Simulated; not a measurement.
## Electronic structure of MnF2 in real space

Input file:

```
crystal:
  lattice:
    - [4.8738, 0.0, 0.0]
    - [0.0, 4.8738, 0.0]
    - [0.0, 0.0, 3.3107]
  atoms:
    - { symbol: Mn, position: [0.5, 0.5, 0.5], spin: 5.5 }
    - { symbol: Mn, position: [0.0, 0.0, 0.0], spin: 5.5 }
    - { symbol: F, position: [0.8053, 0.1947, 0.5] }
    - { symbol: F, position: [0.6947, 0.6947, 0.0] }
    - { symbol: F, position: [0.1947, 0.8053, 0.5] }
    - { symbol: F, position: [0.3053, 0.3053, 0.0] }
hamiltonian:
  xc: pbe
  pseudopotentials: { kind: paw }
magnetization:
  spin_polarized: true
kpoints:
  mp_grid: { grid: [6, 6, 8] }
scf:
  occupations: { method: fermi_dirac, width: 0.05 }
output:
  forces: true
  stress: true
  eigenvalues: true
  write_density: true
  write_potential: true
  elf: true
  volumetric_format: npy
```

Launched as:

```sh
dft run input.yaml --threads 2 --pin off --max-ram 5120MiB --backend cpu --events-out ev --progress --plain --runs-dir out
```

Below, planes, directions and counts refer to the conventional cell (a = 4.87 Å, b = 4.87 Å, c = 3.31 Å, α = 90.00°, β = 90.00°, γ = 90.00°).

Space group P4₂/mnm; computed pressure about 4 GPa in this cell; the SCF solution may not be the lowest one; the program warned that another magnetic order may lie lower; spin-polarised.

Level of theory: Kohn-Sham DFT of a periodic cell, PBE, built-in PAW.

The density is the valence pseudo-density of a PAW calculation; it isn't the true density close to the nuclei.

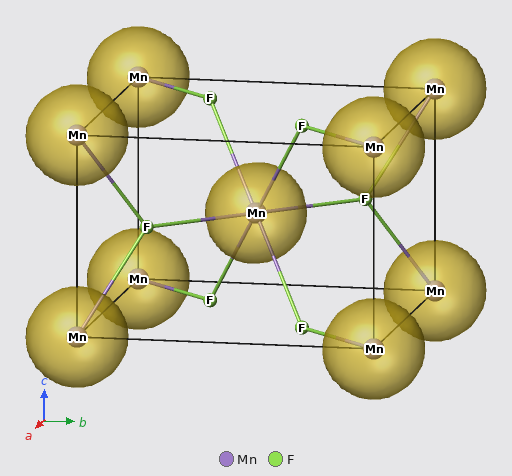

Figure 1. Isosurface of the spin density (up minus down) at +0.4 e/Å³ (yellow), seen slightly off an axis. Sticks mark near contacts.

Q: Describe the spin distribution.

A: The spin density sits on Mn: +4.2 μB (×2) in one cell of 6 atoms, with smaller moments on F (up to +0.10 μB): parallel moments (a ferromagnetic arrangement) in this solution. The cell of the calculation (6 atoms) carries 10.0 μB of net spin moment.

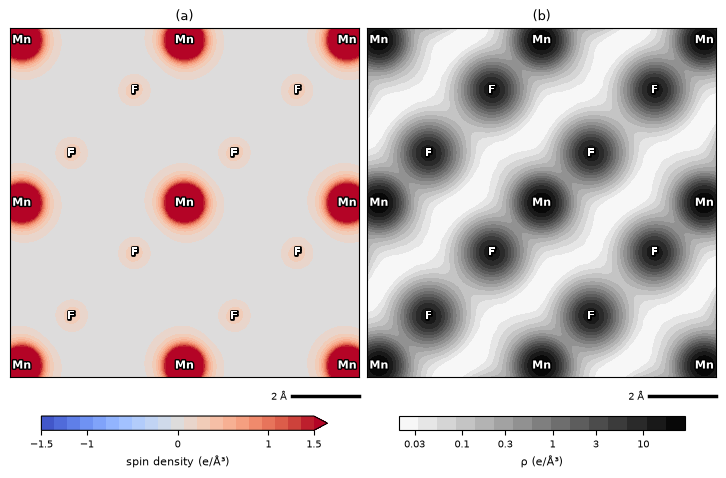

Figure 2. (a) magnetisation density (up minus down); (b) valence charge density (pseudo) on the (001) plane of the conventional cell.

Q: Interpret the plot.

A:
- The section cuts through Mn and F sites.
- Mn–F (2.10 Å): ρ is about 0.4 e/Å³ halfway.
- Between the atoms the lowest density in this plane is 0.02 e/Å³.

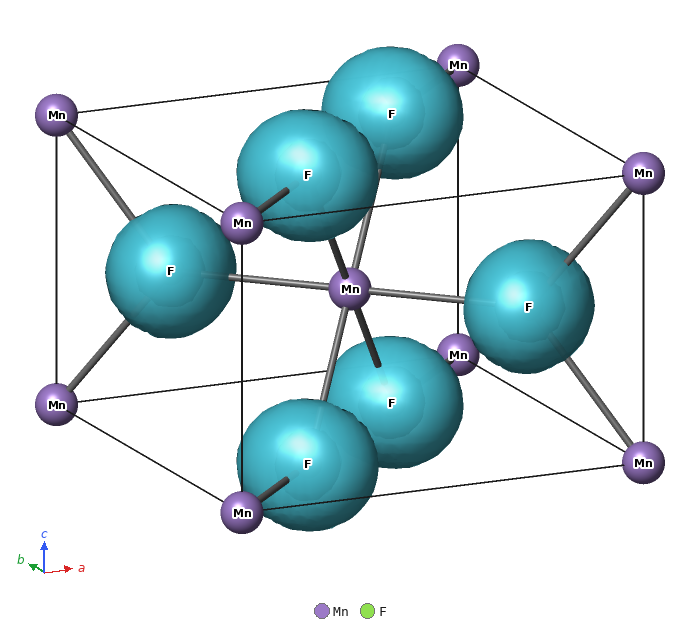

Figure 3. Isosurface of the ELF at 0.75 (cyan), seen at an oblique angle. Only the valence region is drawn (cores and ρ < 0.01 e/Å³ removed). Sticks mark near contacts.

Q: Describe the localisation domains.

A: The ELF exceeds this value in four regions wrapped around F (the valence shell of each), counted in one cell of 6 atoms. Regions shared between cells count once. Along the contacts the grid gives the following. Mn–F (2.10 Å): the ELF peaks at about 0.80 in the valence shell of F, 0.6 Å from its nucleus, and drops to about 0.10 between the two atoms; no shared electron pair shows on this line.

Run time: the PBE single point behind this (6 atoms in its input) took 14 s of wall time on 2 threads of Arm Neoverse V2, with a peak memory of 0.52 GiB. The host was shared with other jobs. The program was a development build.
